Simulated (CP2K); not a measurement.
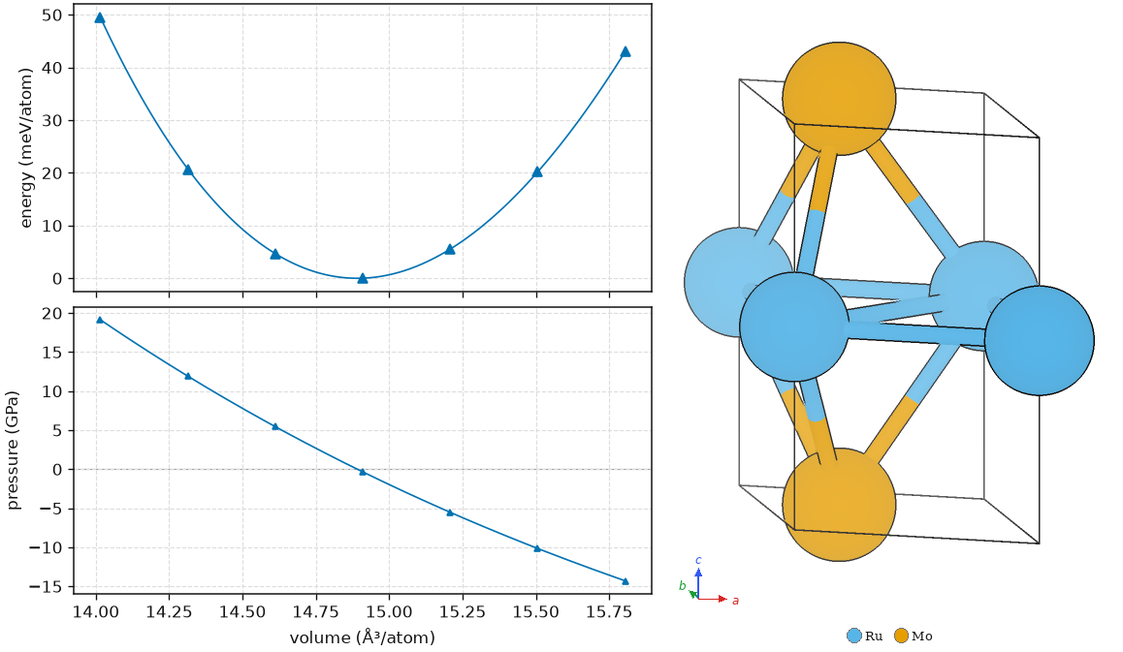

The picture above shows the energy and pressure against volume for MoRu, space group P-6m2 (No. 187). The conventional cell is drawn beside the plot.

Cell as given: a = 2.777 Å, b = 2.777 Å, c = 4.464 Å, α = 90.00°, β = 90.00°, γ = 120.00°; 2 atoms.

Calculation (CP2K 2026.2): DFT in Gaussian orbitals with a plane-wave density, no spin polarisation; energies at scaled volumes of the given cell, shape and fractions fixed, counted from the fit's minimum, third-order Birch-Murnaghan fit. Level: PBE.

```csv
setting,value
k mesh,11×11×6
occupations,Fermi–Dirac
smearing width,0.05 eV
potentials,GTH PBE with UZH TZVP basis
density cutoff,6123 eV
program settings,"ngrids 5, basis sets Ru TZVP-MOLOPT-PBE-GTH-q16, basis sets Mo TZVP-MOLOPT-PBE-GTH-q14, cutoff ry 450 Ry, rel cutoff ry 60 Ry"
```

Q: How stiff is the solid, and where is its volume at rest?

A: A third-order Birch–Murnaghan fit gives V0 = 14.89 Å³/atom, B0 = 275 GPa and B′ = 4.5.

Q: What does the pressure do across the range?

A: It falls from 19.14 GPa at volume 14.02 Å³/atom to −14.29 GPa at 15.80 Å³/atom, and changes sign near 14.89 Å³/atom.

Caveats: shape and atomic fractions are frozen while scaling, which makes layered, chain and framework solids too stiff.

A run of the PBE equation of state behind this (2 atoms in its input) needed 29 min of wall time on one thread of AMD EPYC 7R43 (Zen 3). The host was shared with other jobs, which can slow a run.
